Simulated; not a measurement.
**AlNH₃ (doublet): wB97M-V, B2PLYP, RPA-PBE over vertical spin and charge gaps and displaced geometries, cc-pVDZ**

How well do these functionals follow the top wave-function level for AlNH₃ (doublet) over vertical spin and charge gaps and displaced geometries?

The runs use an electronic-structure code, Gaussian basis; cc-pVDZ, all electrons in the functionals, frozen cores in the correlation of double hybrids and RPA.

To be run: wB97M-V, B2PLYP, RPA-PBE, at charge 0, doublet; charge 0, quartet; charge 1, singlet; charge 1, triplet; displaced geometry v1; displaced geometry v2.

25 further runs of the same task are left out: 4 for a known fault of the program, 8 that didn't finish, 13 set aside as unsound or not needed.

## (1) What is computed

The geometry is a PBE0/def2-TZVP stationary point (not a proven minimum).

5 atoms, charge 0, spin multiplicity 2.

Atoms are counted from 1 here; the program's logs count them from 0.

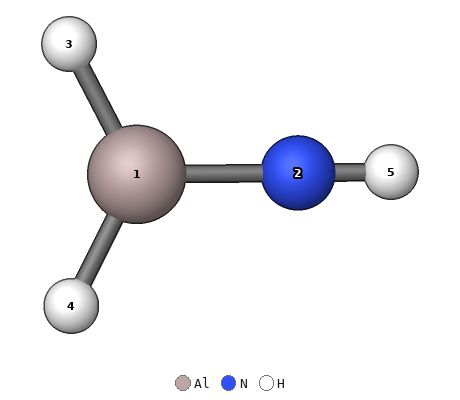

The geometry (aluminium light grey, nitrogen blue, hydrogen white); atoms are numbered from 1 in the order of the file.

No dispersion term is added; wB97M-V holds VV10 nonlocal correlation.

The geometry shown and the zero of energy belong to the point charge 0, doublet. The yardstick, UCCSDT(Q), and other wave-function levels (R restricted, U unrestricted, valence and pair active spaces) come from earlier runs.

## (2) wB97M-V, charge 0, doublet

Input file in.yaml:

```yaml
crystal:
  periodic: [false, false, false]
  atoms:
    - {symbol: Al, position_ang: [0.000000, 0.000000, 0.585096]}
    - {symbol: N, position_ang: [0.000000, 0.000000, -1.159176]}
    - {symbol: H, position_ang: [0.000000, 1.407264, 1.304973]}
    - {symbol: H, position_ang: [0.000000, -1.407264, 1.304973]}
    - {symbol: H, position_ang: [0.000000, 0.000000, -2.164038]}
basis:
  gaussian: {orbitals: cc-pVDZ}
magnetization: {spin_polarized: true, initial_magnetization: 1}
hamiltonian: {xc: {name: wB97M-V}}
output: {forces: true, orbitals: {seedname: orbitals}}
```

Launch:

```bash
$ dft run in.yaml --threads 1 --pin off --events-out ev --progress --plain --max-ram 2393MiB
```

Standard output, cut to the lines that bear on the results:

```text
Functional definition: wB97M-V
  name "wB97M-V"
  cite "Mardirossian & Head-Gordon, J. Chem. Phys. 144, 214110 (2016) doi:10.1063/1.4952647"
  cite "Becke, J. Chem. Phys. 107, 8554 (1997) doi:10.1063/1.475007"
  cite "Vydrov & Van Voorhis, J. Chem. Phys. 133, 244103 (2010) doi:10.1063/1.3521275"
  # Of w^i u^j: cxij and so on, Table III.
[...]
  gx(w, u) = 1 - cx + cx01*u + cx10*w
  gss(w, u) = css00 + css04*u^4 + css10*w + css20*w^2 + css43*w^4*u^3
  gos(w, u) = cos00 + cos10*w + (cos20 + cos21*u)*w^2 + (cos60 + cos61*u)*w^6
[...]
      + integral(e_c_pw_mod_opposite_spin*gos(b97_w_opposite, b97_u_opposite)) + vv10(b, c)
446 factors; integrals over basis functions are off by at most 1.4e-3 eV
156 factors; integrals over basis functions are off by at most 9.3e-6 eV
[...]
mean field -8132.51783242 eV, -298.8645179227 hartree, gradient 1.0e-5 eV, S^2 0.755835; 1 other end points of the search recorded, 0 dependent functions left out
[...]
reference -8132.51787859 eV, -298.8645196196 hartree; 12, 11 occupied and 35, 36 virtual orbitals, 446 factors
Total energy: -8132.51787859 eV, -298.8645196196 hartree
Atom 0 at     0.000000     0.000000     0.585096 Å, force     0.000000    -0.000000     0.612313 eV/Å
Atom 1 at     0.000000     0.000000    -1.159176 Å, force    -0.000000    -0.000000    -0.257689 eV/Å
Atom 2 at     0.000000     1.407264     1.304973 Å, force     0.000000    -0.011619    -0.015462 eV/Å
Atom 3 at     0.000000    -1.407264     1.304973 Å, force    -0.000000     0.011619    -0.015462 eV/Å
Atom 4 at     0.000000     0.000000    -2.164038 Å, force     0.000000     0.000000    -0.323700 eV/Å
Dipole moment:     0.000000    -0.000000    -0.193818 e Å
```

Run time: 8.5 s. Hardware: 1 thread of Arm Neoverse V1, shared host.

From the report: ⟨S²⟩ of the determinant 0.756 (pure doublet: 0.75).

## (3) wB97M-V, charge 0, quartet

Changes to in.yaml since step 2:

```diff
@@ -10,3 +10,3 @@
   gaussian: {orbitals: cc-pVDZ}
-magnetization: {spin_polarized: true, initial_magnetization: 1}
+magnetization: {spin_polarized: true, initial_magnetization: 3}
 hamiltonian: {xc: {name: wB97M-V}}
```

Launched as before.

Standard output, cut to the lines that bear on the results:

```text
Functional definition: wB97M-V
  name "wB97M-V"
  cite "Mardirossian & Head-Gordon, J. Chem. Phys. 144, 214110 (2016) doi:10.1063/1.4952647"
  cite "Becke, J. Chem. Phys. 107, 8554 (1997) doi:10.1063/1.475007"
  cite "Vydrov & Van Voorhis, J. Chem. Phys. 133, 244103 (2010) doi:10.1063/1.3521275"
  # Of w^i u^j: cxij and so on, Table III.
[...]
  gx(w, u) = 1 - cx + cx01*u + cx10*w
  gss(w, u) = css00 + css04*u^4 + css10*w + css20*w^2 + css43*w^4*u^3
  gos(w, u) = cos00 + cos10*w + (cos20 + cos21*u)*w^2 + (cos60 + cos61*u)*w^6
[...]
      + integral(e_c_pw_mod_opposite_spin*gos(b97_w_opposite, b97_u_opposite)) + vv10(b, c)
446 factors; integrals over basis functions are off by at most 1.4e-3 eV
156 factors; integrals over basis functions are off by at most 9.3e-6 eV
[...]
mean field -8127.61728401 eV, -298.6844260903 hartree, gradient 1.9e-5 eV, S^2 3.761786; 1 other end points of the search recorded, 0 dependent functions left out
[...]
reference -8127.61732564 eV, -298.6844276205 hartree; 13, 10 occupied and 34, 37 virtual orbitals, 446 factors
Total energy: -8127.61732564 eV, -298.6844276205 hartree
Atom 0 at     0.000000     0.000000     0.585096 Å, force     0.000000    -0.000000     4.804369 eV/Å
Atom 1 at     0.000000     0.000000    -1.159176 Å, force    -0.000000    -0.000000    -3.497172 eV/Å
Atom 2 at     0.000000     1.407264     1.304973 Å, force     0.000000     0.202990    -0.255017 eV/Å
Atom 3 at     0.000000    -1.407264     1.304973 Å, force    -0.000000    -0.202990    -0.255017 eV/Å
Atom 4 at     0.000000     0.000000    -2.164038 Å, force     0.000000     0.000000    -0.797163 eV/Å
Dipole moment:     0.000000     0.000000    -0.958122 e Å
```

Run time: 8 s. Hardware: 1 thread of Arm Neoverse V1, shared host.

From the report: ⟨S²⟩ of the determinant 3.762 (pure quartet: 3.75).

From charge 0, doublet: +113.0 kcal/mol.

## (4) wB97M-V, charge 1, singlet

Changes to in.yaml since step 3:

```diff
@@ -10,4 +10,5 @@
   gaussian: {orbitals: cc-pVDZ}
-magnetization: {spin_polarized: true, initial_magnetization: 3}
+total_charge: 1
+magnetization: {spin_polarized: true, initial_magnetization: 0}
 hamiltonian: {xc: {name: wB97M-V}}
-output: {forces: true, orbitals: {seedname: orbitals}}
+output: {orbitals: {seedname: orbitals}}
```

Launched as before.

Standard output, cut to the lines that bear on the results:

```text
Functional definition: wB97M-V
  name "wB97M-V"
  cite "Mardirossian & Head-Gordon, J. Chem. Phys. 144, 214110 (2016) doi:10.1063/1.4952647"
  cite "Becke, J. Chem. Phys. 107, 8554 (1997) doi:10.1063/1.475007"
  cite "Vydrov & Van Voorhis, J. Chem. Phys. 133, 244103 (2010) doi:10.1063/1.3521275"
  # Of w^i u^j: cxij and so on, Table III.
[...]
  gx(w, u) = 1 - cx + cx01*u + cx10*w
  gss(w, u) = css00 + css04*u^4 + css10*w + css20*w^2 + css43*w^4*u^3
  gos(w, u) = cos00 + cos10*w + (cos20 + cos21*u)*w^2 + (cos60 + cos61*u)*w^6
[...]
      + integral(e_c_pw_mod_opposite_spin*gos(b97_w_opposite, b97_u_opposite)) + vv10(b, c)
446 factors; integrals over basis functions are off by at most 1.4e-3 eV
156 factors; integrals over basis functions are off by at most 9.3e-6 eV
[...]
mean field -8122.28714784 eV, -298.4885471993 hartree, gradient 1.5e-6 eV, S^2 0.925444; 8 other end points of the search recorded, 0 dependent functions left out
reference -8122.28719415 eV, -298.4885489010 hartree; 11, 11 occupied and 36, 36 virtual orbitals, 446 factors
Total energy: -8122.28719415 eV, -298.4885489010 hartree
```

Wall time 30 s (1 thread of Arm Neoverse V1, shared host).

From the report: ⟨S²⟩ of the determinant 0.925 (pure singlet: 0.00). The determinant is far from a pure spin state, so its energy mixes those of several spin states (harmless only where they are near-degenerate, as at dissociation).

From charge 0, doublet: +235.9 kcal/mol.

## (5) wB97M-V, charge 1, triplet

Changes to in.yaml since step 4:

```diff
@@ -11,4 +11,4 @@
 total_charge: 1
-magnetization: {spin_polarized: true, initial_magnetization: 0}
+magnetization: {spin_polarized: true, initial_magnetization: 2}
 hamiltonian: {xc: {name: wB97M-V}}
-output: {orbitals: {seedname: orbitals}}
+output: {forces: true, orbitals: {seedname: orbitals}}
```

Same command.

Standard output, cut to the lines that bear on the results:

```text
Functional definition: wB97M-V
  name "wB97M-V"
  cite "Mardirossian & Head-Gordon, J. Chem. Phys. 144, 214110 (2016) doi:10.1063/1.4952647"
  cite "Becke, J. Chem. Phys. 107, 8554 (1997) doi:10.1063/1.475007"
  cite "Vydrov & Van Voorhis, J. Chem. Phys. 133, 244103 (2010) doi:10.1063/1.3521275"
  # Of w^i u^j: cxij and so on, Table III.
[...]
  gx(w, u) = 1 - cx + cx01*u + cx10*w
  gss(w, u) = css00 + css04*u^4 + css10*w + css20*w^2 + css43*w^4*u^3
  gos(w, u) = cos00 + cos10*w + (cos20 + cos21*u)*w^2 + (cos60 + cos61*u)*w^6
[...]
      + integral(e_c_pw_mod_opposite_spin*gos(b97_w_opposite, b97_u_opposite)) + vv10(b, c)
446 factors; integrals over basis functions are off by at most 1.4e-3 eV
156 factors; integrals over basis functions are off by at most 9.3e-6 eV
[...]
mean field -8122.88522466 eV, -298.5105261167 hartree, gradient 3.6e-5 eV, S^2 2.012127; 3 other end points of the search recorded, 0 dependent functions left out
[...]
reference -8122.88527068 eV, -298.5105278081 hartree; 12, 10 occupied and 35, 37 virtual orbitals, 446 factors
Total energy: -8122.88527068 eV, -298.5105278081 hartree
Atom 0 at     0.000000     0.000000     0.585096 Å, force     0.000000    -0.000000     4.380479 eV/Å
Atom 1 at     0.000000     0.000000    -1.159176 Å, force    -0.000000    -0.000000    -2.387395 eV/Å
Atom 2 at     0.000000     1.407264     1.304973 Å, force     0.000000     0.064570    -0.368851 eV/Å
Atom 3 at     0.000000    -1.407264     1.304973 Å, force    -0.000000    -0.064570    -0.368851 eV/Å
Atom 4 at     0.000000     0.000000    -2.164038 Å, force     0.000000    -0.000000    -1.255383 eV/Å
Dipole moment:     0.000000    -0.000000    -0.478759 e Å
```

Wall time 14 s (1 thread of Arm Neoverse V1, shared host).

From the report: ⟨S²⟩ of the determinant 2.012 (pure triplet: 2.00).

From charge 0, doublet: +222.1 kcal/mol.

## (6) wB97M-V, displaced geometry v1

Input file in.yaml:

```yaml
crystal:
  periodic: [false, false, false]
  atoms:
    - {symbol: Al, position_ang: [0.002705, 0.004678, 0.592153]}
    - {symbol: N, position_ang: [0.001872, -0.011465, -1.163272]}
    - {symbol: H, position_ang: [0.049836, 1.455110, 1.258264]}
    - {symbol: H, position_ang: [-0.052941, -1.422233, 1.288067]}
    - {symbol: H, position_ang: [-0.095325, 0.001211, -2.232434]}
basis:
  gaussian: {orbitals: cc-pVDZ}
magnetization: {spin_polarized: true, initial_magnetization: 1}
hamiltonian: {xc: {name: wB97M-V}}
output: {forces: true, orbitals: {seedname: orbitals}}
```

Launched as before.

Standard output, cut to the lines that bear on the results:

```text
Functional definition: wB97M-V
  name "wB97M-V"
  cite "Mardirossian & Head-Gordon, J. Chem. Phys. 144, 214110 (2016) doi:10.1063/1.4952647"
  cite "Becke, J. Chem. Phys. 107, 8554 (1997) doi:10.1063/1.475007"
  cite "Vydrov & Van Voorhis, J. Chem. Phys. 133, 244103 (2010) doi:10.1063/1.3521275"
  # Of w^i u^j: cxij and so on, Table III.
[...]
  gx(w, u) = 1 - cx + cx01*u + cx10*w
  gss(w, u) = css00 + css04*u^4 + css10*w + css20*w^2 + css43*w^4*u^3
  gos(w, u) = cos00 + cos10*w + (cos20 + cos21*u)*w^2 + (cos60 + cos61*u)*w^6
[...]
      + integral(e_c_pw_mod_opposite_spin*gos(b97_w_opposite, b97_u_opposite)) + vv10(b, c)
448 factors; integrals over basis functions are off by at most 8.9e-4 eV
156 factors; integrals over basis functions are off by at most 9.1e-6 eV
[...]
mean field -8132.43810715 eV, -298.8615880731 hartree, gradient 2.5e-6 eV, S^2 0.756284; 2 other end points of the search recorded, 0 dependent functions left out
[...]
reference -8132.43815326 eV, -298.8615897678 hartree; 12, 11 occupied and 35, 36 virtual orbitals, 448 factors
Total energy: -8132.43815326 eV, -298.8615897678 hartree
Atom 0 at     0.002705     0.004678     0.592153 Å, force    -0.064550     0.091968     0.369209 eV/Å
Atom 1 at     0.001872    -0.011465    -1.163272 Å, force    -0.203829     0.035671    -2.736522 eV/Å
Atom 2 at     0.049836     1.455110     1.258264 Å, force     0.016772    -0.252107    -0.024079 eV/Å
Atom 3 at    -0.052941    -1.422233     1.288067 Å, force     0.030951     0.160491     0.012693 eV/Å
Atom 4 at    -0.095325     0.001211    -2.232434 Å, force     0.220657    -0.036024     2.378699 eV/Å
Dipole moment:    -0.027264     0.000142    -0.172666 e Å
```

Run time: 14 s. Hardware: 1 thread of Arm Neoverse V1, shared host.

From the report: ⟨S²⟩ of the determinant 0.756 (pure doublet: 0.75).

From charge 0, doublet: +1.8 kcal/mol.

## (7) wB97M-V, displaced geometry v2

Input file in.yaml:

```yaml
crystal:
  periodic: [false, false, false]
  atoms:
    - {symbol: Al, position_ang: [0.057088, 0.001957, 0.582694]}
    - {symbol: N, position_ang: [-0.107786, 0.010331, -1.149985]}
    - {symbol: H, position_ang: [-0.031166, 1.385171, 1.305984]}
    - {symbol: H, position_ang: [0.051943, -1.484626, 1.324198]}
    - {symbol: H, position_ang: [-0.051116, -0.096496, -2.247696]}
basis:
  gaussian: {orbitals: cc-pVDZ}
magnetization: {spin_polarized: true, initial_magnetization: 1}
hamiltonian: {xc: {name: wB97M-V}}
output: {forces: true, orbitals: {seedname: orbitals}}
```

Launched as before.

Standard output, cut to the lines that bear on the results:

```text
Functional definition: wB97M-V
  name "wB97M-V"
  cite "Mardirossian & Head-Gordon, J. Chem. Phys. 144, 214110 (2016) doi:10.1063/1.4952647"
  cite "Becke, J. Chem. Phys. 107, 8554 (1997) doi:10.1063/1.475007"
  cite "Vydrov & Van Voorhis, J. Chem. Phys. 133, 244103 (2010) doi:10.1063/1.3521275"
  # Of w^i u^j: cxij and so on, Table III.
[...]
  gx(w, u) = 1 - cx + cx01*u + cx10*w
  gss(w, u) = css00 + css04*u^4 + css10*w + css20*w^2 + css43*w^4*u^3
  gos(w, u) = cos00 + cos10*w + (cos20 + cos21*u)*w^2 + (cos60 + cos61*u)*w^6
[...]
      + integral(e_c_pw_mod_opposite_spin*gos(b97_w_opposite, b97_u_opposite)) + vv10(b, c)
448 factors; integrals over basis functions are off by at most 9.4e-4 eV
156 factors; integrals over basis functions are off by at most 1.1e-5 eV
[...]
mean field -8132.29709039 eV, -298.8564058029 hartree, gradient 3.0e-5 eV, S^2 0.756405; 2 other end points of the search recorded, 0 dependent functions left out
[...]
reference -8132.29713651 eV, -298.8564074976 hartree; 12, 11 occupied and 35, 36 virtual orbitals, 448 factors
Total energy: -8132.29713651 eV, -298.8564074976 hartree
Atom 0 at     0.057088     0.001957     0.582694 Å, force    -0.166433    -0.943757     1.090420 eV/Å
Atom 1 at    -0.107786     0.010331    -1.149985 Å, force     0.109111    -0.408864    -4.004994 eV/Å
Atom 2 at    -0.031166     1.385171     1.305984 Å, force     0.093661     0.174213     0.106473 eV/Å
Atom 3 at     0.051943    -1.484626     1.324198 Å, force     0.090006     0.820684    -0.427351 eV/Å
Atom 4 at    -0.051116    -0.096496    -2.247696 Å, force    -0.126345     0.357724     3.235452 eV/Å
Dipole moment:     0.093983     0.008047    -0.220800 e Å
```

Run time: 11 s. Hardware: 1 thread of Arm Neoverse V1, shared host.

From the report: ⟨S²⟩ of the determinant 0.756 (pure doublet: 0.75).

From charge 0, doublet: +5.1 kcal/mol.

## (8) B2PLYP, charge 0, doublet

Input file in.yaml:

```yaml
crystal:
  periodic: [false, false, false]
  atoms:
    - {symbol: Al, position_ang: [0.000000, 0.000000, 0.585096]}
    - {symbol: N, position_ang: [0.000000, 0.000000, -1.159176]}
    - {symbol: H, position_ang: [0.000000, 1.407264, 1.304973]}
    - {symbol: H, position_ang: [0.000000, -1.407264, 1.304973]}
    - {symbol: H, position_ang: [0.000000, 0.000000, -2.164038]}
basis:
  gaussian: {orbitals: cc-pVDZ}
magnetization: {spin_polarized: true, initial_magnetization: 1}
hamiltonian: {xc: {name: B2PLYP}}
correlation: {electrons: outside_noble_gas}
```

Same command.

Standard output, cut to the lines that bear on the results:

```text
Functional definition: B2PLYP
  name "B2PLYP"
  cite "Grimme, J. Chem. Phys. 124, 034108 (2006) doi:10.1063/1.2148954"
  cite "Becke, Phys. Rev. A 38, 3098 (1988) doi:10.1103/PhysRevA.38.3098"
  cite "Lee, Yang & Parr, Phys. Rev. B 37, 785 (1988) doi:10.1103/PhysRevB.37.785"
[...]
446 factors; integrals over basis functions are off by at most 1.4e-3 eV
[...]
mean field -8127.09150222 eV, -298.6651039663 hartree, gradient 3.4e-6 eV, S^2 0.758313; 4 other end points of the search recorded, 0 dependent functions left out
6 core orbitals not correlated: weight in the atoms' cores, before any rotation towards them, 1.000 or more for the frozen orbitals, at most 0.000 for the correlated occupied ones
reference -8127.09164479 eV, -298.6651092054 hartree; 6, 5 occupied and 35, 36 virtual orbitals, 446 factors
second order -6.83437623 eV of doubles, -0.00000000 eV of singles
Total energy: -8128.93692637 eV, -298.7329220527 hartree
```

Wall time 2.8 s (1 thread of Arm Neoverse V1, shared host).

From the report: ⟨S²⟩ of the determinant 0.758 (pure doublet: 0.75).

## (9) B2PLYP, charge 0, quartet

Changes to in.yaml since step 8:

```diff
@@ -10,3 +10,3 @@
   gaussian: {orbitals: cc-pVDZ}
-magnetization: {spin_polarized: true, initial_magnetization: 1}
+magnetization: {spin_polarized: true, initial_magnetization: 3}
 hamiltonian: {xc: {name: B2PLYP}}
```

The command is unchanged.

Standard output, cut to the lines that bear on the results:

```text
Functional definition: B2PLYP
  name "B2PLYP"
  cite "Grimme, J. Chem. Phys. 124, 034108 (2006) doi:10.1063/1.2148954"
  cite "Becke, Phys. Rev. A 38, 3098 (1988) doi:10.1103/PhysRevA.38.3098"
  cite "Lee, Yang & Parr, Phys. Rev. B 37, 785 (1988) doi:10.1103/PhysRevB.37.785"
[...]
446 factors; integrals over basis functions are off by at most 1.4e-3 eV
[...]
mean field -8122.48751143 eV, -298.4959104254 hartree, gradient 5.2e-6 eV, S^2 3.767335; 2 other end points of the search recorded, 0 dependent functions left out
6 core orbitals not correlated: weight in the atoms' cores, before any rotation towards them, 1.000 or more for the frozen orbitals, at most 0.000 for the correlated occupied ones
reference -8122.48766069 eV, -298.4959159104 hartree; 7, 4 occupied and 34, 37 virtual orbitals, 446 factors
second order -6.10847450 eV of doubles, -0.00000000 eV of singles
Total energy: -8124.13694880 eV, -298.5565261307 hartree
```

It took 1.8 s on 1 thread of Arm Neoverse V1, shared host.

From the report: ⟨S²⟩ of the determinant 3.767 (pure quartet: 3.75).

From charge 0, doublet: +110.7 kcal/mol.

## (10) B2PLYP, charge 1, singlet

Changes to in.yaml since step 9:

```diff
@@ -10,3 +10,4 @@
   gaussian: {orbitals: cc-pVDZ}
-magnetization: {spin_polarized: true, initial_magnetization: 3}
+total_charge: 1
+magnetization: {spin_polarized: true, initial_magnetization: 0}
 hamiltonian: {xc: {name: B2PLYP}}
```

Launched as before.

Standard output, cut to the lines that bear on the results:

```text
Functional definition: B2PLYP
  name "B2PLYP"
  cite "Grimme, J. Chem. Phys. 124, 034108 (2006) doi:10.1063/1.2148954"
  cite "Becke, Phys. Rev. A 38, 3098 (1988) doi:10.1103/PhysRevA.38.3098"
  cite "Lee, Yang & Parr, Phys. Rev. B 37, 785 (1988) doi:10.1103/PhysRevB.37.785"
[...]
446 factors; integrals over basis functions are off by at most 1.4e-3 eV
[...]
mean field -8117.28732778 eV, -298.3048072010 hartree, gradient 8.6e-7 eV, S^2 0.986628; 8 other end points of the search recorded, 0 dependent functions left out
6 core orbitals not correlated: weight in the atoms' cores, before any rotation towards them, 1.000 or more for the frozen orbitals, at most 0.000 for the correlated occupied ones
reference -8117.28746775 eV, -298.3048123449 hartree; 5, 5 occupied and 36, 36 virtual orbitals, 446 factors
second order -5.82653672 eV of doubles, -0.00000000 eV of singles
Total energy: -8118.86063267 eV, -298.3626250891 hartree
```

It took 8.5 s on 1 thread of Arm Neoverse V1, shared host.

From the report: ⟨S²⟩ of the determinant 0.987 (pure singlet: 0.00). The determinant is far from a pure spin state, so its energy mixes those of several spin states (harmless only where they are near-degenerate, as at dissociation).

From charge 0, doublet: +232.4 kcal/mol.

## (11) B2PLYP, charge 1, triplet

Changes to in.yaml since step 10:

```diff
@@ -11,3 +11,3 @@
 total_charge: 1
-magnetization: {spin_polarized: true, initial_magnetization: 0}
+magnetization: {spin_polarized: true, initial_magnetization: 2}
 hamiltonian: {xc: {name: B2PLYP}}
```

Launched as before.

Standard output, cut to the lines that bear on the results:

```text
Functional definition: B2PLYP
  name "B2PLYP"
  cite "Grimme, J. Chem. Phys. 124, 034108 (2006) doi:10.1063/1.2148954"
  cite "Becke, Phys. Rev. A 38, 3098 (1988) doi:10.1103/PhysRevA.38.3098"
  cite "Lee, Yang & Parr, Phys. Rev. B 37, 785 (1988) doi:10.1103/PhysRevB.37.785"
[...]
446 factors; integrals over basis functions are off by at most 1.4e-3 eV
[...]
mean field -8117.88631451 eV, -298.3268195573 hartree, gradient 6.1e-6 eV, S^2 2.016711; 4 other end points of the search recorded, 0 dependent functions left out
6 core orbitals not correlated: weight in the atoms' cores, before any rotation towards them, 1.000 or more for the frozen orbitals, at most 0.000 for the correlated occupied ones
reference -8117.88645492 eV, -298.3268247172 hartree; 6, 4 occupied and 35, 37 virtual orbitals, 446 factors
second order -5.52547055 eV of doubles, -0.00000000 eV of singles
Total energy: -8119.37833197 eV, -298.3816501876 hartree
```

It took 4.2 s on 1 thread of Arm Neoverse V1, shared host.

From the report: ⟨S²⟩ of the determinant 2.017 (pure triplet: 2.00).

From charge 0, doublet: +220.4 kcal/mol.

(Continued in part 2 of 2.)
